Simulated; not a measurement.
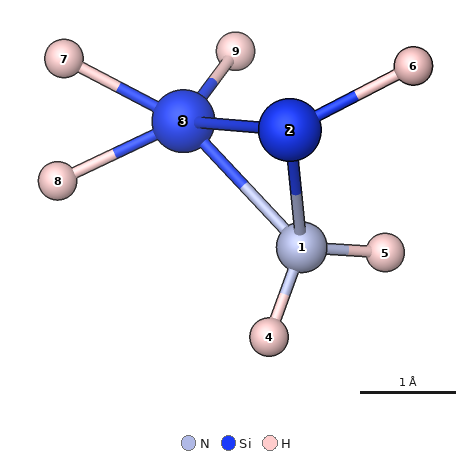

Figure 1. The structure as given in the input (ball-and-stick view, seen at a tilt; atoms are numbered from 1 in the order of the input). Bond lengths as drawn: H–N 1.02 Å, H–Si 1.42 to 1.47 Å, N–Si 1.89 Å and Si–Si 2.24 Å.

**Geometry relaxation, with input and output: Si2NH6 (charge +1)**

Si2NH6, charge +1, computed with RKS PBE-D4/def2-SVP.

Figures and captions count atoms from 1; the log counts them from 0 in places.

### The input
```yaml
crystal:
  periodic: [false, false, false]
  atoms:
    - {symbol: N, position_ang: [-0.781246, 0.155031, -0.409077]}
    - {symbol: Si, position_ang: [1.028679, 0.696366, -0.326288]}
    - {symbol: Si, position_ang: [0.067073, -0.913905, 0.899917]}
    - {symbol: H, position_ang: [-1.106928, -0.298052, -1.259558]}
    - {symbol: H, position_ang: [-1.492479, 0.813924, -0.101463]}
    - {symbol: H, position_ang: [1.080018, 2.084847, 0.161552]}
    - {symbol: H, position_ang: [0.902771, -1.964647, 1.362465]}
    - {symbol: H, position_ang: [0.062330, -2.311810, 0.436916]}
    - {symbol: H, position_ang: [-0.527787, -0.607474, 2.211687]}
basis:
  gaussian: {orbitals: def2-SVP}
total_charge: 1
hamiltonian: {xc: pbe, dispersion: d4}
relax: {f_tol: 0.03, max_steps: 250}
```

Launch command:
```bash
dft run in.yaml --threads 2 --pin off --events-out ev --progress --plain --max-ram 4352MiB
```

### Output
```
Functional definition: PBE
  name "PBE"
  cite "Perdew, Burke & Ernzerhof, Phys. Rev. Lett. 77, 3865 (1996) doi:10.1103/PhysRevLett.77.3865"
  parent pbe
  parameter kappa = 0.804
  parameter beta = 0.06672455060314922
  exchange = pbe_x(kappa = kappa, mu = beta*pi^2/3)
  correlation = pbe_c(beta = beta)
912 factors; their error is unknown
mean field evaluation 1: about -17294.8974 eV, gradient 8.8e1 eV
mean field evaluation 2: about -17215.1098 eV, gradient 1.7e2 eV
mean field evaluation 4: about -17314.7640 eV, gradient 1.3e1 eV
mean field evaluation 8: about -17315.5115 eV, gradient 6.0e-1 eV
mean field evaluation 16: about -17315.4370 eV, gradient 2.8e-3 eV
mean field -17315.43697702 eV, -636.3305720809 hartree, gradient 1.2e-5 eV, S^2 0.000000; 0 other end points of the search recorded, 0 dependent functions left out
the calculation of the forces begins
reference -17315.43700915 eV, -636.3305732616 hartree; 20, 20 occupied and 60, 60 virtual orbitals, 912 factors
relax step   1: F+E_penalty+E_count = -17315.60228508 eV  Δ(F+E_penalty+E_count) = +0.000e0 eV  max|allowed force component| = 2.889e0 eV/Å  Δτ_max = 0.0000 Å  (31 SCF iters, accepted)
these checks for a lower state are left out or cut short: starts, cluster_reference, orbital_swaps, neighbouring_geometries, increment
912 factors; their error is unknown
mean field -17316.28859278 eV, -636.3618683826 hartree, gradient 1.3e-5 eV, S^2 0.000000; 0 other end points of the search recorded, 0 dependent functions left out
[... from here on the field's lines of each further geometry are left out, up to the last ...]
relax step   2: F+E_penalty+E_count = -17316.45279410 eV  Δ(F+E_penalty+E_count) = -8.505e-1 eV  max|allowed force component| = 1.457e0 eV/Å  Δτ_max = 0.1946 Å  (31 SCF iters, accepted)
relax step   3: F+E_penalty+E_count = -17317.10080860 eV  Δ(F+E_penalty+E_count) = -6.480e-1 eV  max|allowed force component| = 2.640e0 eV/Å  Δτ_max = 0.1922 Å  (36 SCF iters, accepted)
relax step   4: F+E_penalty+E_count = -17317.72307563 eV  Δ(F+E_penalty+E_count) = -6.223e-1 eV  max|allowed force component| = 1.864e0 eV/Å  Δτ_max = 0.1902 Å  (33 SCF iters, accepted)
relax step   5: F+E_penalty+E_count = -17318.25189066 eV  Δ(F+E_penalty+E_count) = -5.288e-1 eV  max|allowed force component| = 1.053e0 eV/Å  Δτ_max = 0.1949 Å  (33 SCF iters, accepted)
relax step   6: F+E_penalty+E_count = -17318.63351721 eV  Δ(F+E_penalty+E_count) = -3.816e-1 eV  max|allowed force component| = 8.853e-1 eV/Å  Δτ_max = 0.1948 Å  (28 SCF iters, accepted)
relax step   7: F+E_penalty+E_count = -17318.85130399 eV  Δ(F+E_penalty+E_count) = -2.178e-1 eV  max|allowed force component| = 4.962e-1 eV/Å  Δτ_max = 0.2000 Å  (27 SCF iters, accepted)
relax step   8: F+E_penalty+E_count = -17318.88878893 eV  Δ(F+E_penalty+E_count) = -3.748e-2 eV  max|allowed force component| = 2.797e-1 eV/Å  Δτ_max = 0.1993 Å  (27 SCF iters, accepted)
relax step   9: F+E_penalty+E_count = -17318.94101752 eV  Δ(F+E_penalty+E_count) = -5.223e-2 eV  max|allowed force component| = 4.915e-1 eV/Å  Δτ_max = 0.1951 Å  (27 SCF iters, accepted)
relax step  10: F+E_penalty+E_count = -17319.04981782 eV  Δ(F+E_penalty+E_count) = -1.088e-1 eV  max|allowed force component| = 3.296e-1 eV/Å  Δτ_max = 0.1955 Å  (27 SCF iters, accepted)
relax step  11: F+E_penalty+E_count = -17319.15110293 eV  Δ(F+E_penalty+E_count) = -1.013e-1 eV  max|allowed force component| = 6.304e-1 eV/Å  Δτ_max = 0.1937 Å  (28 SCF iters, accepted)
relax step  12: F+E_penalty+E_count = -17319.19053600 eV  Δ(F+E_penalty+E_count) = -3.943e-2 eV  max|allowed force component| = 3.158e-1 eV/Å  Δτ_max = 0.1209 Å  (26 SCF iters, accepted)
relax step  13: F+E_penalty+E_count = -17319.18863507 eV  Δ(F+E_penalty+E_count) = +1.901e-3 eV  max|allowed force component| = 2.424e-1 eV/Å  Δτ_max = 0.1339 Å  (27 SCF iters, rejected (line search))
relax step  14: F+E_penalty+E_count = -17319.20009538 eV  Δ(F+E_penalty+E_count) = -9.559e-3 eV  max|allowed force component| = 1.894e-1 eV/Å  Δτ_max = 0.0666 Å  (26 SCF iters, accepted)
relax step  15: F+E_penalty+E_count = -17319.19655940 eV  Δ(F+E_penalty+E_count) = +3.536e-3 eV  max|allowed force component| = 2.199e-1 eV/Å  Δτ_max = 0.0924 Å  (26 SCF iters, rejected (line search))
relax step  16: F+E_penalty+E_count = -17319.20367369 eV  Δ(F+E_penalty+E_count) = -3.578e-3 eV  max|allowed force component| = 6.380e-2 eV/Å  Δτ_max = 0.0448 Å  (27 SCF iters, accepted)
relax step  17: F+E_penalty+E_count = -17319.20389141 eV  Δ(F+E_penalty+E_count) = -2.177e-4 eV  max|allowed force component| = 3.527e-2 eV/Å  Δτ_max = 0.0092 Å  (22 SCF iters, accepted)
the calculation of the forces begins
reference -17319.03587050 eV, -636.4628289765 hartree; 20, 20 occupied and 60, 60 virtual orbitals, 912 factors
relax step  18: F+E_penalty+E_count = -17319.20399305 eV  Δ(F+E_penalty+E_count) = -1.016e-4 eV  max|allowed force component| = 9.928e-3 eV/Å  Δτ_max = 0.0052 Å  (22 SCF iters, accepted)
912 factors; their error is unknown
mean field evaluation 160: about -17319.0358 eV, gradient 2.9e-4 eV
```

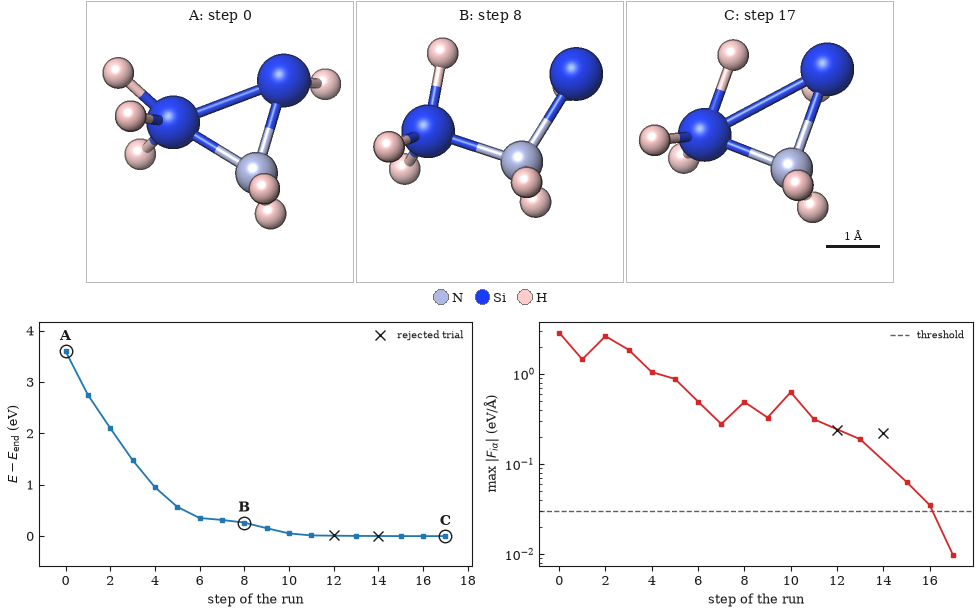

Figure 2. Frames of the relaxation (ball-and-stick view, seen at a tilt) above the curves, on which the letters mark them (the first geometry is step 0 here and step 1 in the log).

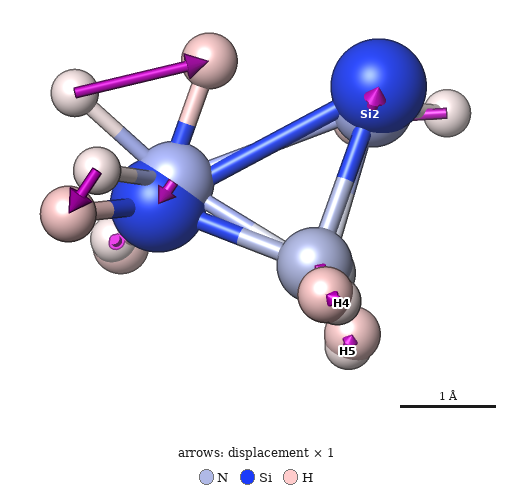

Figure 3. Start (faint) and end (solid) with the displacements as pink arrows, at true length (ball-and-stick view, seen at a tilt). The two geometries are laid on each other by the best rigid fit. The largest move after the best rigid fit is that of H7, 1.46 Å. Largest moves by element: H 1.46 Å, Si 0.29 Å, N 0.14 Å. Among the contacts that change: Si2–Si3 2.241 → 2.633 Å, Si3–H7 1.420 → 1.606 Å, N1–Si2 1.891 → 2.032 Å, Si2–H6 1.473 → 1.541 Å. Among the angles that change: Si2–Si3–H7 117.2° → 42.2°, N1–Si3–H7 155.2° → 90.6°, H7–Si3–H8 53.3° → 103.2°. The energy falls by 3.602 eV in 17 geometry steps. Largest force component: 2.9 eV/Å at the start, 0.0099 eV/Å at the end. The line search rejected the trial steps at points 12, 14 (counted from 0) and went back. (Atoms are counted from 1 in the order of the input.)

```
mean field -17319.03583751 eV, -636.4628277643 hartree, gradient 1.0e-5 eV, S^2 0.000000; 1 other end points of the search recorded, 0 dependent functions left out
the calculation of the forces begins
reference -17319.03587050 eV, -636.4628289765 hartree; 20, 20 occupied and 60, 60 virtual orbitals, 912 factors
Total energy: -17319.20402604 eV, -636.4690085788 hartree
Atom 0 at    -0.680436     0.061577    -0.419417 Å, force     0.009928     0.005394     0.004995 eV/Å
Atom 1 at     1.270174     0.629477    -0.433474 Å, force    -0.000461     0.000225     0.001760 eV/Å
Atom 2 at    -0.210759    -1.045397     0.957479 Å, force     0.007249    -0.004533    -0.000585 eV/Å
Atom 3 at    -0.998902    -0.395529    -1.289736 Å, force    -0.004009    -0.000929    -0.004486 eV/Å
Atom 4 at    -1.345816     0.817690    -0.189257 Å, force    -0.008530     0.000275    -0.003631 eV/Å
Atom 5 at     0.948698     1.391015     0.866703 Å, force     0.002168    -0.000321    -0.001087 eV/Å
Atom 6 at     1.345444    -0.828525     0.624140 Å, force    -0.005404     0.000807     0.001947 eV/Å
Atom 7 at    -0.440022    -2.469379     0.592565 Å, force    -0.001890    -0.002214     0.000437 eV/Å
Atom 8 at    -0.655951    -0.506650     2.267149 Å, force     0.000948     0.001296     0.000650 eV/Å
Dipole moment:    -0.480039    -0.075159    -0.019613 e Å
```

### Trajectory as extended XYZ (Å, eV, eV/Å), 11 of the 18 frames kept, from step=1 to step=18
```
9
Properties=species:S:1:pos:R:3:forces:R:3 step=1 energy=-17315.60229
N    -0.7812    0.1550   -0.4091    0.4632   1.1490   0.0020
Si    1.0287    0.6964   -0.3263    1.1997  -0.3319  -1.2419
Si    0.0671   -0.9139    0.8999   -1.3922   1.2770   1.0829
H    -1.1069   -0.2981   -1.2596   -0.1323  -0.6473  -0.4567
H    -1.4925    0.8139   -0.1015   -0.8869   0.4650   0.2835
H     1.0800    2.0848    0.1616   -0.2547   0.6771   0.3197
H     0.9028   -1.9646    1.3625    2.8889  -1.4458   0.8343
H     0.0623   -2.3118    0.4369   -1.0066  -1.2655  -0.8053
H    -0.5278   -0.6075    2.2117   -0.8790   0.1225  -0.0184
9
Properties=species:S:1:pos:R:3:forces:R:3 step=3 energy=-17317.10081
N    -0.7290    0.2140   -0.3933    0.2310   0.5249  -0.2386
Si    1.1187    0.6863   -0.4076    0.2441   0.3873  -0.4689
Si    0.0306   -0.9902    0.9609   -0.1724  -2.6396   0.6534
H    -1.0750   -0.3366   -1.2081    0.2066  -0.0973   0.3466
H    -1.5046    0.8388   -0.0823    0.1611  -0.0423   0.0012
H     1.0417    2.0959    0.1697   -0.1499  -0.0456   0.0156
H     1.2722   -1.8662    1.3912    0.3322   1.1711  -0.0883
H    -0.2205   -2.3875    0.3456   -0.7449   0.6282  -0.0636
H    -0.7017   -0.6002    2.2000   -0.1078   0.1133  -0.1574
9
Properties=species:S:1:pos:R:3:forces:R:3 step=4 energy=-17317.72308
N    -0.6867    0.2214   -0.3768    0.3155   0.0028   0.0821
Si    1.1537    0.7040   -0.4540    0.1871   0.3373  -0.5310
Si   -0.0300   -1.1130    0.9836    0.1984  -1.8635   0.3809
H    -1.0438   -0.3499   -1.1745    0.2690   0.0206   0.2981
H    -1.4727    0.8402   -0.0705    0.3166  -0.0945   0.0630
H     1.0169    2.0956    0.1784   -0.1462  -0.1381   0.0805
H     1.3997   -1.7258    1.4051   -0.5887   1.2903  -0.3697
H    -0.3728   -2.4242    0.2871   -0.4937   0.5375   0.1329
H    -0.7320   -0.5941    2.1977   -0.0580  -0.0923  -0.1368
9
Properties=species:S:1:pos:R:3:forces:R:3 step=6 energy=-17318.63352
N    -0.5537    0.1608   -0.3232    0.0703  -0.7463   0.4577
Si    1.2292    0.8049   -0.6634    0.0702   0.3759  -0.1141
Si   -0.1408   -1.2622    1.0381    0.5894   0.6367  -0.1436
H    -0.9488   -0.3692   -1.1225    0.1288   0.0168  -0.0135
H    -1.3199    0.7884    0.0022    0.3339  -0.0386   0.1022
H     0.9740    2.0410    0.2410    0.0613  -0.2503   0.0050
H     1.4048   -1.3667    1.2832   -0.8853   0.4626  -0.3823
H    -0.5845   -2.4593    0.2939   -0.2391  -0.2213   0.0806
H    -0.8278   -0.6834    2.2268   -0.1296  -0.2354   0.0080
9
Properties=species:S:1:pos:R:3:forces:R:3 step=8 energy=-17318.88879
N    -0.5409    0.0905   -0.3355    0.1342  -0.0315   0.1385
Si    1.2022    0.9044   -0.7941   -0.0421   0.0327   0.2797
Si   -0.1622   -1.2047    1.0239    0.1834   0.1195  -0.0974
H    -0.9494   -0.4007   -1.1459   -0.0181  -0.0493  -0.1467
H    -1.2632    0.7565   -0.0104    0.0051   0.0641   0.0835
H     1.0704    1.8553    0.4354   -0.0362  -0.2267  -0.1726
H     1.3495   -1.1344    1.1557   -0.1939   0.1484  -0.1230
H    -0.5954   -2.4886    0.4091   -0.0315  -0.0513   0.0539
H    -0.8786   -0.7239    2.2380   -0.0010  -0.0059  -0.0158
9
Properties=species:S:1:pos:R:3:forces:R:3 step=9 energy=-17318.94102
N    -0.5563    0.0830   -0.3490   -0.2165  -0.0354  -0.1855
Si    1.2132    0.8418   -0.7578   -0.0135  -0.0093   0.4915
Si   -0.1551   -1.1738    1.0034    0.0075   0.0817  -0.0447
H    -0.9678   -0.3936   -1.1691   -0.0633   0.0090  -0.0467
H    -1.2566    0.7713   -0.0187    0.0108  -0.0026  -0.0093
H     1.0426    1.6909    0.5366    0.1053  -0.0887  -0.2024
H     1.3490   -0.9813    1.0570   -0.0093  -0.0049  -0.0672
H    -0.5739   -2.4989    0.4533    0.1073   0.0598   0.0540
H    -0.8627   -0.6852    2.2204    0.0718  -0.0096   0.0103
9
Properties=species:S:1:pos:R:3:forces:R:3 step=11 energy=-17319.15110
N    -0.6563    0.0793   -0.4076   -0.1485  -0.2942   0.1995
Si    1.2748    0.5853   -0.5062    0.0955   0.2437   0.0673
Si   -0.1715   -1.0881    0.9541   -0.6304   0.0287   0.0005
H    -1.0385   -0.3832   -1.2531    0.0584   0.1303   0.0688
H    -1.3278    0.8066   -0.0962    0.1241  -0.0535  -0.1422
H     1.0255    1.4750    0.7354    0.0102  -0.0483  -0.1066
H     1.3453   -0.7386    0.7967    0.1269  -0.1865  -0.0983
H    -0.4632   -2.4960    0.5215    0.2389   0.2098   0.0515
H    -0.7559   -0.5861    2.2316    0.1249  -0.0301  -0.0406
9
Properties=species:S:1:pos:R:3:forces:R:3 step=13 energy=-17319.18863 accepted=F
N    -0.6966    0.0550   -0.4268   -0.0283   0.2087   0.2201
Si    1.2636    0.6215   -0.4483    0.0733  -0.0276   0.0916
Si   -0.2305   -1.0390    0.9562    0.2424  -0.1520  -0.0820
H    -1.0244   -0.3971   -1.2958    0.0398  -0.0124  -0.0197
H    -1.3606    0.8109   -0.1854    0.0157  -0.0187  -0.0530
H     1.0261    1.3907    0.8739   -0.1741   0.0002  -0.1499
H     1.3354   -0.7965    0.6518   -0.0738  -0.0631  -0.0459
H    -0.3977   -2.4698    0.5811   -0.0582   0.0151   0.0247
H    -0.6828   -0.5214    2.2695   -0.0367   0.0500   0.0141
9
Properties=species:S:1:pos:R:3:forces:R:3 step=15 energy=-17319.19656 accepted=F
N    -0.6788    0.0651   -0.4224    0.1180  -0.0053   0.1468
Si    1.2610    0.6380   -0.4573    0.0141  -0.0324   0.2199
Si   -0.1998   -1.0291    0.9635    0.0054  -0.0865  -0.0594
H    -1.0030   -0.4068   -1.2776   -0.0750  -0.0443  -0.1609
H    -1.3409    0.8191   -0.1891   -0.1034   0.0806  -0.0084
H     0.9529    1.3549    0.8804    0.0066   0.0418  -0.1212
H     1.3530   -0.8272    0.6213   -0.0070   0.0325  -0.0356
H    -0.4277   -2.4506    0.5906   -0.0172  -0.0266   0.0092
H    -0.6843   -0.5090    2.2666    0.0583   0.0402   0.0097
9
Properties=species:S:1:pos:R:3:forces:R:3 step=16 energy=-17319.20367
N    -0.6818    0.0615   -0.4196    0.0345   0.0106   0.0638
Si    1.2724    0.6219   -0.4344    0.0000   0.0263  -0.0206
Si   -0.2127   -1.0455    0.9579   -0.0093  -0.0252  -0.0088
H    -1.0046   -0.3944   -1.2881   -0.0081  -0.0105  -0.0296
H    -1.3439    0.8189   -0.1849   -0.0116   0.0073  -0.0141
H     0.9568    1.3981    0.8585   -0.0099  -0.0080  -0.0025
H     1.3434   -0.8229    0.6311    0.0047  -0.0158   0.0084
H    -0.4324   -2.4703    0.5877   -0.0037   0.0087   0.0065
H    -0.6648   -0.5130    2.2679    0.0033   0.0066  -0.0031
9
Properties=species:S:1:pos:R:3:forces:R:3 step=18 energy=-17319.20399
N    -0.6804    0.0616   -0.4194    0.0099   0.0054   0.0050
Si    1.2702    0.6295   -0.4335   -0.0005   0.0002   0.0018
Si   -0.2108   -1.0454    0.9575    0.0072  -0.0045  -0.0006
H    -0.9989   -0.3955   -1.2897   -0.0040  -0.0009  -0.0045
H    -1.3458    0.8177   -0.1893   -0.0085   0.0003  -0.0036
H     0.9487    1.3910    0.8667    0.0022  -0.0003  -0.0011
H     1.3454   -0.8285    0.6241   -0.0054   0.0008   0.0019
H    -0.4400   -2.4694    0.5926   -0.0019  -0.0022   0.0004
H    -0.6560   -0.5067    2.2671    0.0009   0.0013   0.0006
```

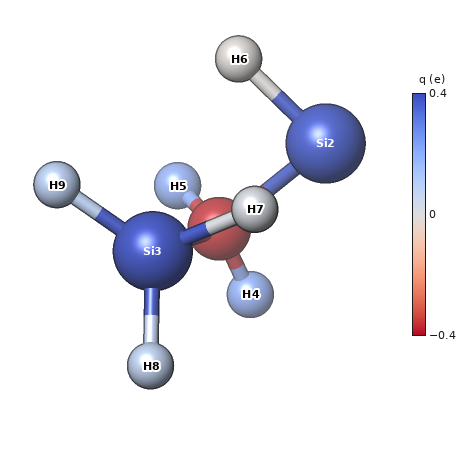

Figure 4. Mulliken charges, as the colour of each atom (ball-and-stick view, seen at an oblique angle; atoms are numbered from 1 in the order of the input). By element: N −0.37, Si +0.37 to +0.38 and H −0.01 to +0.23 e.

### Summary

```csv
quantity,value
outcome,converged
total energy,−17319.2040 eV
mean-field energy,−17319.0359 eV
dispersion energy,−0.1682 eV
SCF solution under orbital rotations,stable
largest force (length of the vector) at the end,0.012 eV/Å
hardware,"2 threads of Arm Neoverse V2, 23 GiB of memory available, shared host"
wall time,20 s (CPU time 37 s)
peak memory,0.11 GiB
```
